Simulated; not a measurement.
## AlNi (Pm-3m): energy less the reference against strain, fitted and tested on a withheld row

The database entry behind the starting cell differs from later determinations by our own check (about 0.2 % short), so it need not match the best structure at ambient conditions.

System: AlNi (Pm-3m), 1 Al and 1 Ni in the cell. From the study “AlNi (Pm-3m): modes against uniaxial strain along [001]”.

Method: DFT PBEsol, scalar-relativistic, plane waves, PAW; PAW set soft_1. Settings shared by all rows: cutoff 420 eV. The runs are without spin polarisation, although the cell has an odd electron count. The PAW files were made for PBE; the program adapts parts of them to the functional of the run, but their partial waves stay those of PBE, an approximation that was not tested in this session. Only the zone centre was solved, so an instability at another wavevector cannot show here.

Stress is positive in compression; energies are extrapolated to zero smearing, and E0 is that at rest; the edges not held and the atoms are relaxed in each cell; all runs use 16×16×16 k points and Methfessel-Paxton smearing of 0.2 eV.

Computed values, one withheld:

| strain (%) | energy less the reference (meV/atom) |
| --- | --- |
| -4 | 8.490 |
| -3 | 4.858 |
| -2 | 2.190 |
| -1 | 0.541 |
| 0 | 0.000 |
| 1 | 0.473 |
| 2 | 1.740 |
| 3 | 3.645 |
| 4 | ? |

Q: What energy less the reference should the row at strain = 4 % hold? Fit a suitable law to the other rows.

**Law.** Counted from rest, the energy starts with the square of the strain, and a cubic term holds the first anharmonic part. In symbols, E = c2 x² + c3 x³, x in %, with energy less the reference in meV/atom.

**Fit.** Least squares on 7 rows gives c2 = 0.46595 and c3 = -0.018059.

| strain (%) | computed | fit | computed − fit |
| --- | --- | --- | --- |
| -4 | 8.490 | 8.6110 | -0.1210 |
| -3 | 4.858 | 4.6811 | 0.1769 |
| -2 | 2.190 | 2.0083 | 0.1817 |
| -1 | 0.541 | 0.4840 | 0.0570 |
| 1 | 0.473 | 0.4479 | 0.0251 |
| 2 | 1.740 | 1.7193 | 0.0207 |
| 3 | 3.645 | 3.7060 | -0.0610 |

The cubic term is negative, so stretching costs less than compression of the same size.

**Prediction.** At strain = 4 % the law predicts 6.2994 meV/atom. The computed value is 6.100 meV/atom, 0.1994 below the prediction. The row lies beyond the fitted rows, so this is an extrapolation. The miss is 1.8 times the rms residual of the fit, 0.1115.

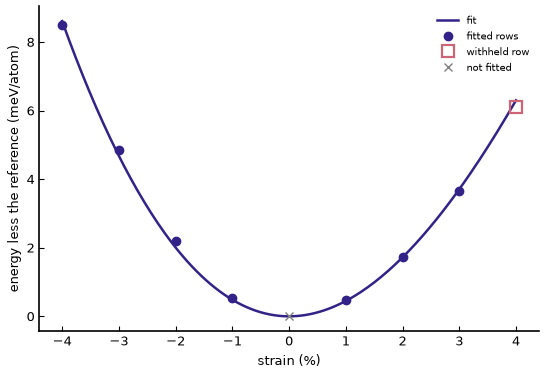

The rows, the fitted law and the withheld row.

Wall times in the study that this comes from, which may hold more runs than are used here (PBEsol, AlNi, 2 atoms, cutoff 420 eV), all on 4 threads of Intel Xeon Platinum 8488C (Sapphire Rapids), shared host:

| run | k-mesh | runs | wall time |
| --- | --- | --- | --- |
| cell relaxation | 14×14×14 | 1 | 3.1 s |
| cell relaxation | 16×16×16 | 9 | 2.6 to 9.4 s each |
| DFPT phonons | 16×16×16 | 9 | 9.4 to 22 s each |

[Hosts, paths, dates, database ids (printed as entryN), source tags and the programs' standing remarks are cut or masked in the printed files.]
